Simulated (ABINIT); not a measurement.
## ZnSe (Stilleite): a self-consistent loop beyond G0W0, cycle by cycle

How far does self-consistency move the gap of ZnSe (Stilleite)?

Main program and level: ABINIT 10.8.3; PBE and many-body steps on it, plane waves.

**Experimental background.**

- Gap 2.695 ± 0.003 eV: excitonic gap from free-exciton PL, not corrected for exciton binding; photoluminescence; 300 K; bulk crystal (Bridgman-grown crystal, polished and etched) (“Alloy Disordering Effects on the Thermal Conductivity and Energy Gap Temperature Dependence of Cd1−xZnxSe Ternary Crystals Grown by the Bridgman Method”, 2023, pmc:10253836).

**1. The starting structure**

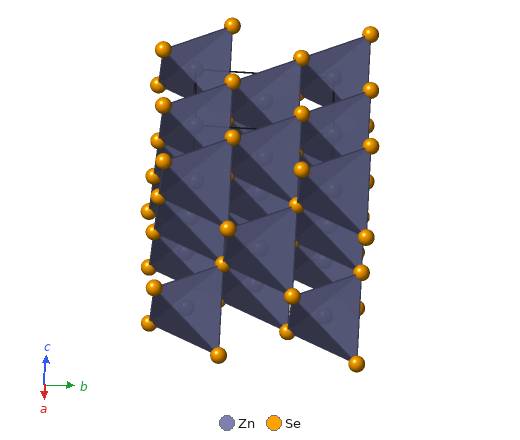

Start, viewed slightly off an axis; zinc blue, selenium orange. 2×1×1 cells are drawn. This picture shows the conventional cell, with its axes. Some periodic images of atoms are drawn too.

The cell and positions come from the Crystallography Open Database and are kept as given unless a step says otherwise.

**2. Empty states on the mesh, 4×4×4 mesh, 103 bands**

This step: ABINIT 10.8.3; DFT, PBE, plane waves, norm-conserving pseudopotentials.

The sums over transitions need many empty states on a uniform mesh; this step solves for them.

File run.abi:

```
acell 3*1.0 Angstrom
rprim 
  -0.000000000000 2.833800000000 2.833800000000
  2.833800000000 -0.000000000000 2.833800000000
  2.833800000000 2.833800000000 0.000000000000
ntypat 2
znucl 30 34
natom 2
typat 1 2
xred 
  0.000000000000 0.000000000000 0.000000000000
  0.250000000000 0.250000000000 0.250000000000
pp_dirpath "pseudos"
pseudos "Zn.upf, Se.upf"
ecut 48
ngkpt 4 4 4
nshiftk 1
shiftk 0 0 0
kptopt 1
chksymbreak 0
iscf -2
irdden 1
istwfk *1
nband 103
nbdbuf 8
tolwfr 1e-09
nstep 60
prtvol 0
indata_prefix "in"
outdata_prefix "out"
tmpdata_prefix "tmp"
```

Launch:

```
OMP_NUM_THREADS=1 mpirun -n 4 abinit run.abi > log
```

Numbers of over 12 decimals in the logs are rounded to 6 here.

Output:

```text
.Version 10.8.3 of ABINIT. v10.8.2 released Aug 2026.

 Symmetries : space group F-4 3 m (#216); Bravais cF (face-center cubic)
[... echo of the input left out ...]
== DATASET  1 ==================================================================
-   mpi_nproc: 4, omp_nthreads: 1 (-1 if OMP is not activated)

--- !DatasetInfo
iteration_state: {dtset: 1, }
dimensions: {natom: 2, nkpt: 8, mband: 103, nsppol: 1, nspinor: 1, nspden: 1, mpw: 4910, }
cutoff_energies: {ecut:  48.0, pawecutdg:  -1.0, }
[...]
2.59708    2.59708    2.65854    2.71552    2.71552    2.71552    2.86759    2.86760
   2.86760    2.92621    2.92621    2.98156    2.98156    2.98156    2.99937    2.99937
   2.99937    3.03752    3.08015    3.08015    3.08015    3.11634    3.11643
 prteigrs : prtvol=0 or 1, do not print more k-points.

== END DATASET(S) ==============================================================
================================================================================

 -outvars: echo values of variables after computation  --------
            nband         103
             nkpt           8
          spgroup         216
 [... the other variables as echoed above ...]

 Calculation completed.
```

Elapsed: 29 s, on 4 MPI ranks of Arm Neoverse V1, shared host; peak memory 0.35 GiB.

This step gave:

```
gap                                                           : 1.288 eV
k of the valence top                                          : 0, 0, 0
k of the conduction bottom                                    : 0, 0, 0
least direct gap                                              : 1.288 eV
k points computed                                             : 8
lowest point of the top converged band, above the valence top : 72.0152 eV
```

On this mesh the gap is 1.288 eV.

The density comes from a self-consistent run that is not shown.

**3. Screening, 4×4×4 mesh, 95 bands, screening to 136.1 eV**

The RPA dielectric matrix is built and inverted for each q.

This step: RPA screening on PBE, plane waves, norm-conserving pseudopotentials.

run.abi, as its differences from that of step 2:

```diff
@@ -20,10 +20,11 @@
 chksymbreak 0
-iscf -2
-irdden 1
 istwfk *1
-nband 103
-nbdbuf 8
-tolwfr 1e-09
-nstep 60
-prtvol 0
+occopt 1
+irdwfk 1
+optdriver 3
+nband 95
+ecuteps 5
+inclvkb 2
+awtr 1
+symchi 1
 indata_prefix "in"
```

Output:

```text
.Version 10.8.3 of ABINIT. v10.8.2 released Aug 2026.

 Symmetries : space group F-4 3 m (#216); Bravais cF (face-center cubic)
[... echo of the input left out ...]
== DATASET  1 ==================================================================
-   mpi_nproc: 4, omp_nthreads: 1 (-1 if OMP is not activated)

--- !DatasetInfo
iteration_state: {dtset: 1, }
dimensions: {natom: 2, nkpt: 8, mband: 95, nsppol: 1, nspinor: 1, nspden: 1, mpw: 4910, }
cutoff_energies: {ecut:  48.0, pawecutdg:  -1.0, }
electrons: {nelect:   4.40000000E+01, charge:   0.00000000E+00, occopt:   1.00000000E+00, tsmear:   1.00000000E-02, }

 SCREENING: Calculation of the susceptibility and dielectric matrices

 Based on a program developped by R.W. Godby, V. Olevano, G. Onida, and L. Reining.
 Incorporated in ABINIT by V. Olevano, G.-M. Rignanese, and M. Torrent.
.Using double precision arithmetic ; gwpc =  8

[... cell and pseudopotentials left out ...]
--------------------------------------------------------------------------------

 ==== K-mesh for the wavefunctions ====
 Number of points in the irreducible wedge :     8
[... list of points left out ...]
 Together with 24 symmetry operations and time-reversal symmetry
 yields    64 points in the full Brillouin Zone.

 ==== Q-mesh for the screening function ====
 Number of points in the irreducible wedge :     8
[... list of points left out ...]
 Together with 24 symmetry operations and time-reversal symmetry
 yields    64 points in the full Brillouin Zone.

 setmesh: FFT mesh size selected  =    32x   32x   32
          total number of points  =        32768

 vcoul_init : cutoff-mode = AUXILIARY_FUNCTION
 q-points for optical limit:   1
     1)      0.000010    0.000020    0.000030

- screening: taking advantage of time-reversal symmetry
- Maximum band index for partially occupied states nbvw = 22
- Remaining bands to be divided among processors   nbcw = 73
- Number of bands treated by each node ~18

 Number of electrons calculated from density =   44.0000; Expected =   44.0000
 average of density, n =  0.143258
 r_s =    1.1856
 omega_plasma =   36.5103 [eV]

 calculating chi0 at frequencies [eV] :
  1    0.000000E+00    0.000000E+00
  2    0.000000E+00    3.651025E+01

--------------------------------------------------------------------------------
  q-point number  1        q = ( 0.000000, 0.000000, 0.000000) [r.l.u.]
--------------------------------------------------------------------------------
[... chi0 elements left out ...]
 For q-point:  0.000010 0.000020 0.000030
  dielectric constant =  13.5073
  dielectric constant without local fields =  14.4639

  Average fulfillment of the sum rule on Im[epsilon] for q-point    1 :     31.25  [%]
[... wings left out ...]
  q-point number  2        q = ( 0.250000, 0.000000, 0.000000) [r.l.u.]
--------------------------------------------------------------------------------
[... chi0 elements left out ...]
  Average fulfillment of the sum rule on Im[epsilon] for q-point    2 :     37.53  [%]

 [... 6 further q-points ...]
```

Wall time 41 s (4 MPI ranks); peak memory 1.1 GiB.

This step gave:

| Item | Value |
| --- | --- |
| ε∞ with local fields, on this mesh, along the program's q direction | 13.51 |
| the same without local fields | 14.46 |
| plasma frequency | 36.51 eV |
| plane waves in the screening matrix | 169 |

Local fields lower ε∞ by 7 %. On a Γ-centred mesh this coarse the value itself is usually too large, while a short band sum pulls it down.

**4. G0W0**

The self-energy is evaluated for the states that the input lists, and the levels follow from it, in one-shot runs by the linearised quasiparticle equation.

This step: G0W0 on PBE, plane waves, norm-conserving pseudopotentials.

run.abi, as its differences from that of step 3:

```diff
@@ -23,8 +23,15 @@
 irdwfk 1
-optdriver 3
+optdriver 4
 nband 95
+gwcalctyp 0
+ecutsigx 48
+symsigma 1
+nkptgw 1
+kptgw 
+  0.0000000000 0.0000000000 0.0000000000
+bdgw 
+  20 26
 ecuteps 5
-inclvkb 2
-awtr 1
-symchi 1
+irdscr 1
+ppmodel 1
 indata_prefix "in"
```

Output:

```text
.Version 10.8.3 of ABINIT. v10.8.2 released Aug 2026.

 Symmetries : space group F-4 3 m (#216); Bravais cF (face-center cubic)
[... echo of the input left out ...]
== DATASET  1 ==================================================================
-   mpi_nproc: 4, omp_nthreads: 1 (-1 if OMP is not activated)

--- !DatasetInfo
iteration_state: {dtset: 1, }
dimensions: {natom: 2, nkpt: 8, mband: 95, nsppol: 1, nspinor: 1, nspden: 1, mpw: 4910, }
cutoff_energies: {ecut:  48.0, pawecutdg:  -1.0, }
electrons: {nelect:   4.40000000E+01, charge:   0.00000000E+00, occopt:   1.00000000E+00, tsmear:   1.00000000E-02, }

 SIGMA: Calculation of the GW corrections

 Based on a program developped by R.W. Godby, V. Olevano, G. Onida, and L. Reining.
 Incorporated in ABINIT by V. Olevano, G.-M. Rignanese, and M. Torrent.
.Using double precision arithmetic ; gwpc =  8

[... cell and pseudopotentials left out ...]
--------------------------------------------------------------------------------

 ==== K-mesh for the wavefunctions ====
 Number of points in the irreducible wedge :     8
[... list of points left out ...]
 Together with 24 symmetry operations and time-reversal symmetry
 yields    64 points in the full Brillouin Zone.

 ==== Q-mesh for screening function ====
 Number of points in the irreducible wedge :     8
[... list of points left out ...]
 Together with 24 symmetry operations and time-reversal symmetry
 yields    64 points in the full Brillouin Zone.

 vcoul_init : cutoff-mode = AUXILIARY_FUNCTION
 q-points for optical limit:   1
     1)      0.000010    0.000020    0.000030
 setmesh: FFT mesh size selected  =    48x   48x   48
          total number of points  =       110592

 Number of electrons calculated from density =   44.0000; Expected =   44.0000
 average of density, n =  0.143258
 r_s =    1.1856
 omega_plasma =   36.5103 [eV]

 === KS Band Gaps ===
  >>>> For spin  1
   Minimum direct gap =   1.2885 [eV], located at k-point      :   0.0000  0.0000  0.0000
   Fundamental gap    =   1.2885 [eV], Top of valence bands at :   0.0000  0.0000  0.0000
                                       Bottom of conduction at :   0.0000  0.0000  0.0000
 SIGMA fundamental parameters:
 PLASMON POLE MODEL  1
 number of plane-waves for SigmaX                 4909
 number of plane-waves for SigmaC and W            169
 number of plane-waves for wavefunctions          4909
 number of bands                                    95
 number of independent spin polarizations            1
 number of spinorial components                      1
 number of k-points in IBZ                           8
 number of q-points in IBZ                           8
 number of symmetry operations                      24
 number of k-points in BZ                           64
 number of q-points in BZ                           64
 number of frequencies for dSigma/dE                 9
 frequency step for dSigma/dE [eV]                0.25
 number of omega for Sigma on real axis              0
 max omega for Sigma on real axis  [eV]           0.00
 zcut for avoiding poles [eV]                     0.10

 EPSILON^-1 parameters (SCR file):
 dimension of the eps^-1 matrix on file            169
 dimension of the eps^-1 matrix used               169
 number of plane-waves for wavefunctions          4909
 number of bands                                    95
 number of q-points in IBZ                           8
 number of frequencies                               2
 number of real frequencies                          1
 number of imag frequencies                          1

 matrix elements of self-energy operator (all in [eV])

 Perturbative Calculation

--- !SelfEnergy_ee
iteration_state: {dtset: 1, }
kpoint     : [   0.000,    0.000,    0.000, ]
spin       : 1
KS_gap     :    1.289
QP_gap     :    2.008
Delta_QP_KS:    0.720
data: !SigmaeeData |
     Band     E0 <VxcDFT>   SigX SigC(E0)      Z dSigC/dE  Sig(E)    E-E0       E
       20   4.164 -17.093 -19.827   2.146   0.800  -0.251 -17.563  -0.471   3.694
       21   4.164 -17.093 -19.827   2.146   0.800  -0.251 -17.563  -0.471   3.694
       22   4.164 -17.093 -19.827   2.146   0.800  -0.251 -17.563  -0.471   3.694
       23   5.453 -12.787  -8.817  -3.665   0.817  -0.224 -12.538   0.249   5.702
       24   9.979 -11.028  -6.246  -4.267   0.813  -0.231 -10.610   0.418  10.397
       25   9.979 -11.028  -6.246  -4.267   0.813  -0.231 -10.610   0.418  10.397
       26   9.979 -11.028  -6.246  -4.267   0.813  -0.231 -10.610   0.418  10.397

== END DATASET(S) ==============================================================
================================================================================

 -outvars: echo values of variables after computation  --------
           etotal      0.0000000000E+00
            nband          95
             nkpt           8
          spgroup         216
 [... the other variables as echoed above ...]

 Calculation completed.
```

It took 5.8 s on 4 MPI ranks; peak memory 0.96 GiB.

Numbers from this step:

```
G0W0 gap on the points computed              : 2.008 eV
starting gap on the mesh                     : 1.288 eV
k of the valence top                         : 0, 0, 0
k of the conduction bottom                   : 0, 0, 0
Z at the valence top                         : 0.8
Z at the conduction bottom                   : 0.817
least direct G0W0 gap on the computed points : 2.008 eV
```

The gap on the mesh goes from 1.29 eV to 2.01 eV, a correction of +0.72 eV.

**5. QSGW, cycle 1**

This step: QSGW on PBE, plane waves, norm-conserving pseudopotentials.

run.abi, as its differences from that of step 4:

```diff
@@ -25,10 +25,24 @@
 nband 95
-gwcalctyp 0
+gwcalctyp 28
 ecutsigx 48
-symsigma 1
-nkptgw 1
+symsigma 0
+nkptgw 8
 kptgw 
   0.0000000000 0.0000000000 0.0000000000
+  0.2500000000 0.0000000000 0.0000000000
+  0.5000000000 0.0000000000 0.0000000000
+  0.2500000000 0.2500000000 0.0000000000
+  0.5000000000 0.2500000000 0.0000000000
+  -0.2500000000 0.2500000000 0.0000000000
+  0.5000000000 0.5000000000 0.0000000000
+  -0.2500000000 0.5000000000 0.2500000000
 bdgw 
-  20 26
+  15 32
+  15 32
+  15 32
+  15 32
+  15 32
+  15 32
+  15 32
+  15 32
 ecuteps 5
@@ -36,2 +50,3 @@
 ppmodel 1
+rhoqpmix 0.3
 indata_prefix "in"
```

Output:

```text
.Version 10.8.3 of ABINIT. v10.8.2 released Aug 2026.

 Symmetries : space group F-4 3 m (#216); Bravais cF (face-center cubic)
[... echo of the input left out ...]
== DATASET  1 ==================================================================
-   mpi_nproc: 4, omp_nthreads: 1 (-1 if OMP is not activated)

--- !DatasetInfo
iteration_state: {dtset: 1, }
dimensions: {natom: 2, nkpt: 8, mband: 95, nsppol: 1, nspinor: 1, nspden: 1, mpw: 4910, }
cutoff_energies: {ecut:  48.0, pawecutdg:  -1.0, }
electrons: {nelect:   4.40000000E+01, charge:   0.00000000E+00, occopt:   1.00000000E+00, tsmear:   1.00000000E-02, }

 SIGMA: Calculation of the GW corrections

 Based on a program developped by R.W. Godby, V. Olevano, G. Onida, and L. Reining.
 Incorporated in ABINIT by V. Olevano, G.-M. Rignanese, and M. Torrent.
.Using double precision arithmetic ; gwpc =  8

[... cell and pseudopotentials left out ...]
--------------------------------------------------------------------------------

 ==== K-mesh for the wavefunctions ====
 Number of points in the irreducible wedge :     8
[... list of points left out ...]
 Together with 24 symmetry operations and time-reversal symmetry
 yields    64 points in the full Brillouin Zone.

 ==== Q-mesh for screening function ====
 Number of points in the irreducible wedge :     8
[... list of points left out ...]
 Together with 24 symmetry operations and time-reversal symmetry
 yields    64 points in the full Brillouin Zone.

 vcoul_init : cutoff-mode = AUXILIARY_FUNCTION
 q-points for optical limit:   1
     1)      0.000010    0.000020    0.000030
 setmesh: FFT mesh size selected  =    48x   48x   48
          total number of points  =       110592

 Number of electrons calculated from density =   44.0000; Expected =   44.0000
[...]
spin       : 1
KS_gap     :    5.173
QP_gap     :    6.154
Delta_QP_KS:    0.981
data: !SigmaeeData |
     Band     E_DFT   <VxcDFT>   E(N-1)  <Hhartree>   SigX  SigC[E(N-1)]    Z     dSigC/dE  Sig[E(N)]  DeltaE  E(N)_pert E(N)_diago
[...]
--- !SelfEnergy_ee
iteration_state: {dtset: 1, }
kpoint     : [  -0.250,    0.500,    0.250, ]
spin       : 1
KS_gap     :    8.144
QP_gap     :    9.393
Delta_QP_KS:    1.250
data: !SigmaeeData |
     Band     E_DFT   <VxcDFT>   E(N-1)  <Hhartree>   SigX  SigC[E(N-1)]    Z     dSigC/dE  Sig[E(N)]  DeltaE  E(N)_pert E(N)_diago
[...]
31    21.897    -9.088    21.897    30.986    -3.141    -5.794     1.000     0.000    -8.934     0.154    22.051    22.083
       32    23.569    -8.791    23.569    32.360    -2.689    -6.155     1.000     0.000    -8.844    -0.053    23.516    23.521

 New Fermi energy :        1.712046E-01 Ha ,    4.658714E+00 eV

 === QP Band Gaps ===
  >>>> For spin  1
   Minimum direct gap =   2.1662 [eV], located at k-point      :   0.0000  0.0000  0.0000
   Fundamental gap    =   2.1662 [eV], Top of valence bands at :   0.0000  0.0000  0.0000
                                       Bottom of conduction at :   0.0000  0.0000  0.0000

 writing QP data on file : out_QPS

 Convergence of QP corrections
 >>>>> For spin  1 <<<<<
.  kptgw no:  1; Maximum DeltaE = (   0.000   0.000) for band index:  5
.  kptgw no:  2; Maximum DeltaE = (   0.305   0.000) for band index:  5
.  kptgw no:  3; Maximum DeltaE = (  -0.666   0.000) for band index:  4
[...]
.  kptgw no:  7; Maximum DeltaE = (  -0.734  -0.000) for band index:  4
.  kptgw no:  8; Maximum DeltaE = (  -1.171   0.000) for band index:  2

== END DATASET(S) ==============================================================
================================================================================

 -outvars: echo values of variables after computation  --------
           etotal      0.0000000000E+00
            nband          95
             nkpt           8
          spgroup         216
 [... the other variables as echoed above ...]

 Calculation completed.
```

Run time: 4.6 min. Hardware: 4 MPI ranks; peak memory 1.9 GiB; 18 min of CPU time.

Numbers from this step:

| Quantity | Value |
| --- | --- |
| quasiparticle gap on the mesh | 2.166 eV |
| gap of the density functional on the mesh | 1.288 eV |
| k of the valence top | 0, 0, 0 |
| k of the conduction bottom | 0, 0, 0 |
| Z at the valence top | 1 |
| Z at the conduction bottom | 1 |
| least direct quasiparticle gap on the computed points | 2.166 eV |

Against G0W0 in ABINIT (4×4×4 mesh, 95 bands, screening to 136.1 eV, Godby-Needs plasmon pole), the gap moves by +0.158 eV.

(Continued in part 2 of 3.)

[Paths, hosts, dates, memory and timing lines, banners, echoed tables and standing remarks are left out of the program output.]

[Logs are printed without paths, hosts, clocks, repeated set-up lines and the standing remarks that a program may print on its own settings, such as how far it seeks lower states.]

[Runs of the session that timed out or met a known fault of the program may be left out.]

[Hosts, paths, dates, database ids (printed as entryN), source tags and the programs' standing remarks are cut or masked in the printed files.]

[G0W0 gaps are taken among the corrected bands and points alone; a level outside them can change the order at an edge.]

[Where the unnamed code stands beside ABINIT at settings called matched, ABINIT's density can come from a denser mesh and the files from another edition; pairs whose starting gaps differed by over 0.03 eV were left out, so agreement reads better than it is.]
